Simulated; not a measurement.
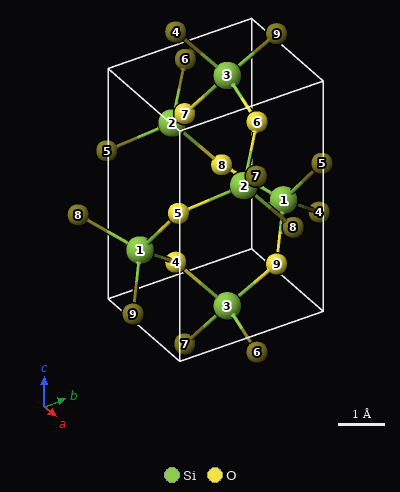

Figure 1. The structure (ball-and-stick view of the cell of the calculation, seen slightly off an axis; neighbours outside the cell are drawn fainter; atoms are numbered from 1 in the order of the input). Near neighbours in the crystal (not all of them lie inside the picture): Si has 4 O at 1.60 to 1.63 Å; O has 2 Si at 1.60 to 1.63 Å.

Single-point calculation of SiO2

The run: single-point calculation of SiO2 (9 atoms in the cell). Method and program: DFT LDA, scalar-relativistic, plane waves, PAW, PAW set soft_1, no spin polarisation.

The structure derives from an entry of the Crystallography Open Database. Figures and captions count atoms from 1; the log counts them from 0 in places.

**The input**
```yaml
crystal:
  lattice:
    - [4.8649246827, 0.0, 0.0]
    - [-2.4324623414, 4.2131483627, 0.0]
    - [0.0, 0.0, 5.3638530568]
  atoms:
    - { symbol: Si, position: [0.445991366, 0.0, 0.3333333333] }
    - { symbol: Si, position: [0.0, 0.445991366, 0.6666666667] }
    - { symbol: Si, position: [0.554008634, 0.554008634, 0.0] }
    - { symbol: O, position: [0.3984434492, 0.2720689306, 0.2083639024] }
    - { symbol: O, position: [0.7279310694, 0.1263745186, 0.5416972357] }
    - { symbol: O, position: [0.8736254814, 0.6015565508, 0.8750305691] }
    - { symbol: O, position: [0.2720689306, 0.3984434492, 0.7916360976] }
    - { symbol: O, position: [0.1263745186, 0.7279310694, 0.4583027643] }
    - { symbol: O, position: [0.6015565508, 0.8736254814, 0.1249694309] }
basis:
  ecutwfc: 520.0
kpoints:
  mp_grid: { grid: [6, 6, 4] }
hamiltonian:
  xc: lda
  pseudopotentials: { kind: paw, paw: { folder: soft_1 } }
scf:
  occupations: { method: gaussian, width: 0.05 }
output:
  forces: true
  stress: true
  eigenvalues: true
  write_density: true
  write_potential: true
  elf: true
  volumetric_format: npy
```

Hardware: 2 threads of Arm Neoverse N1, 98 GiB of memory available, shared host.

Launch command:
```bash
dft run input.yaml --threads 2 --pin off --max-ram 4096MiB --backend cpu --events-out ev --progress --plain --runs-dir out
```

**Log**
```
Warning: [file] the record states the generating functional pbe (its physics header spells it `PBE`), which answers neither for hamiltonian.xc's functional nor for the lda family's — results may be inconsistent (PPs are generated against a specific XC)
Warning: [file] the record states the generating functional pbe (its physics header spells it `PBE`), which answers neither for hamiltonian.xc's functional nor for the lda family's — results may be inconsistent (PPs are generated against a specific XC)
Engine: dft, aarch64-unknown-linux-gnu
Pseudopotentials: kind: paw
Pseudopotential: Si, paw, valence charge 4, recommended cutoff 420 eV (normal), [file]
Pseudopotential: O, paw, valence charge 6, recommended cutoff 420 eV (normal), [file]
Functional definition: SPW92
  exchange = slater_x
  correlation = pw_c
Crystal: 9 atoms, lattice volume = 109.941 Å³
Basis set: ecut = 520 eV, 2953 PW (Γ)
Bands: 33, of which v1, the nominal top of the filled ones, is band 24 counted from 1 (23 counted from 0)
Symmetry: 6 space group operations
Space group: P3121 (ITA 152), of the structure as read, at distance tolerance 4.8e-5 Å
k-points: 24 of 144 (time reversal used)
Non-local potential: Si, projectors of the file, l = 0: 2, l = 1: 2, l = 2: 1
Non-local potential: O, projectors of the file, l = 0: 2, l = 1: 2, l = 2: 1
PAW form: soft (Blöchl's): semilocal exchange-correlation on the pseudo side does not see the compensation charge
PAW frozen core: Si, regenerated for the run's functional, and the local potential with it (the file was generated under x = pbe(κ = 0.804, μ = 0.2195149727645171), c = pbe(β = 0.06672455060314922))
PAW frozen core: O, regenerated for the run's functional, and the local potential with it (the file was generated under x = pbe(κ = 0.804, μ = 0.2195149727645171), c = pbe(β = 0.06672455060314922))
PAW one-centre angular grid: Si, 110 points (default); XC on 64 Gauss nodes
PAW one-centre angular grid: O, 110 points (default); XC on 64 Gauss nodes
Initial density: superposition of atomic densities (chi_scale 0.1, normalization cell, long waves kept (reshape's long-wave potential 0.02 eV rms))
Initial wavefunctions: pseudopotential atomic-orbital guess
Functional: x = slater, c = lda
SCF iter   1: F=—  HF=-5172.579752 eV  |F-HF|=—  |Δ(HF+E_count)|=         —  Δρ=1.27e-1  dr2=1.57e1  ethr=3.10e-3  ⟨swp⟩=6.8  Hψ=4092  notcnv=0  defer=7
preconditioner: auto → Resta (q_TF=auto, 2.376 Å⁻¹)  ε∞=2.9  [insulator: Δε(μ)=7.055 eV  Ē_g=17.820 eV  σ=0.050 eV  W_gap=1.00  n_scr=22 (ndim 8)  ℏωp=24.5 eV  f_vac=0.002  D(μ)=0.00/eV (n_scr^D=0)  ε∞_Penn≈2.9]
SCF iter   2: F=—  HF=-5168.156660 eV  |F-HF|=—  |Δ(HF+E_count)|=    4.42e0  Δρ=4.35e-2  dr2=8.58e-1  ethr=3.10e-3  ⟨swp⟩=3.2  Hψ=1902  notcnv=0  defer=55
SCF iter   3: F=—  HF=-5167.972015 eV  |F-HF|=—  |Δ(HF+E_count)|=   1.85e-1  Δρ=2.07e-2  dr2=2.64e-1  ethr=1.79e-3  ⟨swp⟩=2.0  Hψ=897  notcnv=0  defer=55
SCF iter   4: F=—  HF=-5167.912803 eV  |F-HF|=—  |Δ(HF+E_count)|=   5.92e-2  Δρ=1.41e-3  dr2=1.49e-3  ethr=5.50e-4  ⟨swp⟩=3.2  Hψ=1471  notcnv=0  defer=55
SCF iter   5: F=—  HF=-5167.913705 eV  |F-HF|=—  |Δ(HF+E_count)|=   9.02e-4  Δρ=2.27e-4  dr2=9.38e-5  ethr=3.10e-6  ⟨swp⟩=2.2  Hψ=1131  notcnv=0  defer=55
SCF iter   6: F=—  HF=-5167.913727 eV  |F-HF|=—  |Δ(HF+E_count)|=   2.28e-5  Δρ=5.97e-5  dr2=6.37e-6  ethr=1.95e-7  ⟨swp⟩=2.5  Hψ=1304  notcnv=0  defer=55
SCF iter   7: F=-5167.913728 eV  HF=-5167.913728 eV  |F-HF|=4.16e-8  |Δ(HF+E_count)|=   8.61e-7  Δρ=8.70e-6  dr2=9.94e-8  ethr=2.08e-10  ⟨swp⟩=18.2  Hψ=7572  notcnv=0
SCF 1 converged in 7 iterations: F = -5167.913728 eV  dr2 = 9.94e-8
  greatest PAW one-centre occupation: 0.856 electrons in one spin orbital (limit 2), on the O atom at site 5 (counted from 0), in its partial waves of l = 0
SCF converged after 7 iterations
Free energy (F): -5167.913728 eV
Harris-Foulkes:  -5167.913728 eV  (|F-HF|=4.16e-8)
Internal energy: -5167.913728 eV  (E = F + TS)
E sigma→0 (E₀):  -5167.913728 eV
Fermi energy:    5.310824 eV
--- Per-component energies (eV) ---
  E_band       = -204.023262
  E_kinetic    = 1158.644226
  E_local      = -2833.255127  (includes V_loc(G=0)·N_el)
  E_nonlocal   = 397.296305
  E_hartree    = 1023.168638
  E_xc         = -592.670812
  E_vxc        = -690.487398  (∫ρ·V_xc dr)
  E_paw        = -2373.471373  (= ΣΔE_a)
  E_vpaw       = -282.552766  (= ΣTr[D̂ρ^β])
  E_aug_tail   = 0.001376  (compensation charges beyond the density's cutoff)
  E_ewald      = -1948.461481
  E_core_change = 0.834521  (= ΣΔE_core)
  E_smearing   = -0.000000  (= −TS)
  E_closure    = -0.000000  (closes the sum)
  Σ components = -5167.913728   (vs F -5167.913728, Δ=0.00e0)
--- Forces (eV/Å), atoms counted from 1 ---
  atom   1  Si     1.14494285     0.00000000    -0.00000000
  atom   2  Si    -0.57247142     0.99154959     0.00000000
  atom   3  Si    -0.57247142    -0.99154959    -0.00000000
  atom   4  O      0.38839326     0.15928649     0.48283826
  atom   5  O     -0.33214277     0.25671519     0.48283826
  atom   6  O     -0.05625049    -0.41600167     0.48283826
  atom   7  O     -0.05625049     0.41600167    -0.48283826
  atom   8  O      0.38839326    -0.15928649    -0.48283826
  atom   9  O     -0.33214277    -0.25671519    -0.48283826
  max |Σ_I F_I| component: 2.22e-16 eV/Å
--- Stress (GPa, compression-positive) ---
       -2.328001      -0.000000       0.000000
       -0.000000      -2.328001      -0.000000
        0.000000      -0.000000       0.412424
  P = ⅓ Tr σ = -1.4145 GPa (-14.145 kbar)
--- Band table (eV; the first three rows and the last of 24) ---
  k-point 0: bands = ["-16.7024", "-15.0974", "-15.0974", "-14.4484", "-14.4484", "-14.2724", "-5.6939", "-5.6939", "-3.2032", "-2.8600", "-2.5717", "-2.5717", "-0.4053", "-0.4053", "-0.3697", "-0.1597", "0.9635", "0.9635", "1.2714", "1.3243", "1.3243", "1.8487", "2.2338", "2.2338", "8.1236", "11.3067", "11.3067", "12.2746", "12.2746", "13.2096", "13.3914", "14.1807", "14.1807"]
  k-point 1: bands = ["-16.5739", "-15.6800", "-14.6270", "-14.4664", "-14.4044", "-14.2928", "-6.4963", "-4.6494", "-3.2654", "-3.0251", "-2.9676", "-2.0921", "-0.5062", "-0.3335", "-0.1842", "0.0710", "0.6304", "0.9218", "1.0408", "1.0483", "1.2695", "1.9905", "2.2382", "2.4407", "8.7225", "10.7969", "11.7876", "12.0879", "12.1840", "12.9605", "13.2981", "13.7559", "14.1621"]
  k-point 2: bands = ["-16.2107", "-16.2107", "-14.4867", "-14.4252", "-14.3447", "-14.3447", "-6.7992", "-3.6991", "-3.6991", "-3.1756", "-3.1756", "-1.8231", "-0.2743", "-0.2743", "-0.1647", "0.2266", "0.2266", "0.7520", "0.7520", "1.0756", "1.1437", "2.3007", "2.3007", "2.3497", "9.9634", "9.9634", "11.6199", "12.2093", "12.2093", "12.5149", "13.4342", "13.4342", "13.9049"]
  k-point 23: bands = ["-16.0802", "-15.4002", "-15.4002", "-14.5194", "-14.5194", "-14.4153", "-5.1249", "-5.1249", "-4.2026", "-2.5692", "-2.5692", "-2.4503", "-0.7530", "-0.4272", "-0.4272", "0.5346", "0.5535", "0.5535", "1.5352", "1.5434", "1.5434", "1.6774", "2.0025", "2.0025", "11.1683", "11.6004", "11.6004", "12.2116", "12.4448", "12.4448", "13.1622", "13.1622", "13.9260"]
```

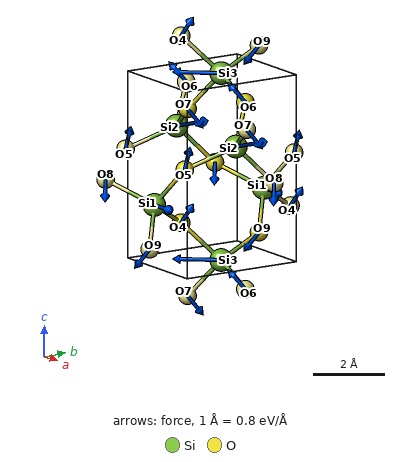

Figure 2. Forces on the atoms as blue arrows (ball-and-stick view of the cell of the calculation, seen slightly off an axis; neighbours outside the cell are drawn fainter; atoms are numbered from 1 in the order of the input). The largest act on all 3 Si atoms (1.14 eV/Å); all 6 O atoms (0.64 eV/Å). The geometry is not a stationary point of this energy.

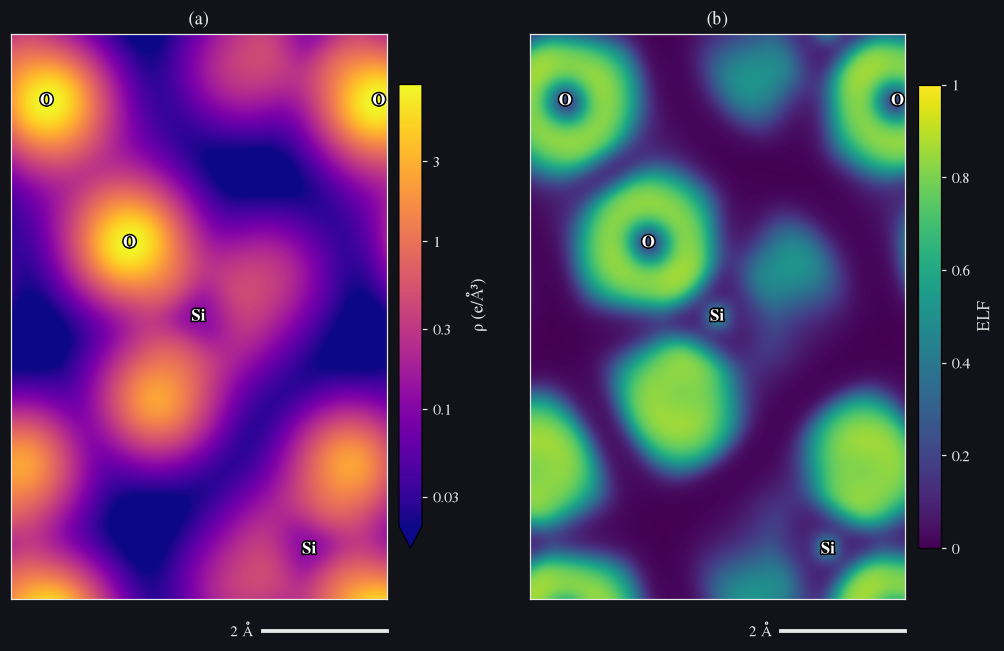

Figure 3. (a) valence charge density (pseudo); (b) electron localisation function on the (110) plane of the conventional cell. The section cuts through Si and O sites. Away from the nuclei the density in this plane falls to 0.01 e/Å³ at its lowest. The fields are those of the smooth PAW valence density.

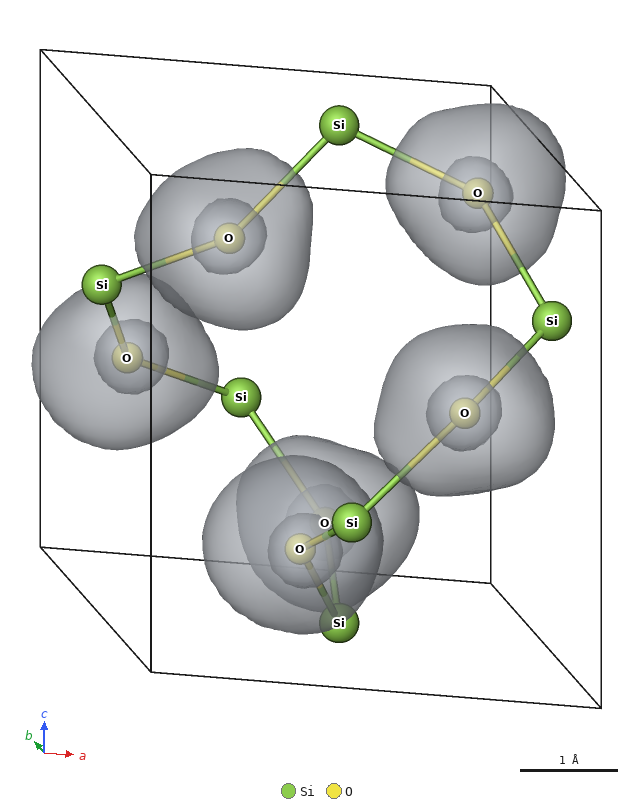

Figure 4. Isosurface of the electron localisation function at 0.7 (grey), seen slightly off an axis. Core shells and regions of very low density are left out. Sticks mark near contacts. The outline is the cell set on symmetry axes. Values along the shortest contacts: Si–O (1.60 Å): the ELF peaks at about 0.85 between the atoms (a polar covalent bond).

**Results in brief**

| quantity | value |
| --- | --- |
| outcome | converged |
| space group (tolerance 0.01 Å) | P3₁21 (152) |
| electrons treated | 48 |
| free energy | −5167.9137 eV |
| Fermi energy | 5.311 eV |
| gap on the k-point mesh | 5.63 eV |
| pressure | −1.41 GPa |
| largest force (length of the vector) | 1.145 eV/Å |
| wall time | 14 s (CPU time 26 s) |
| peak memory | 0.37 GiB |

**Notes**

Warnings of the run: the PAW datasets were made with another functional.
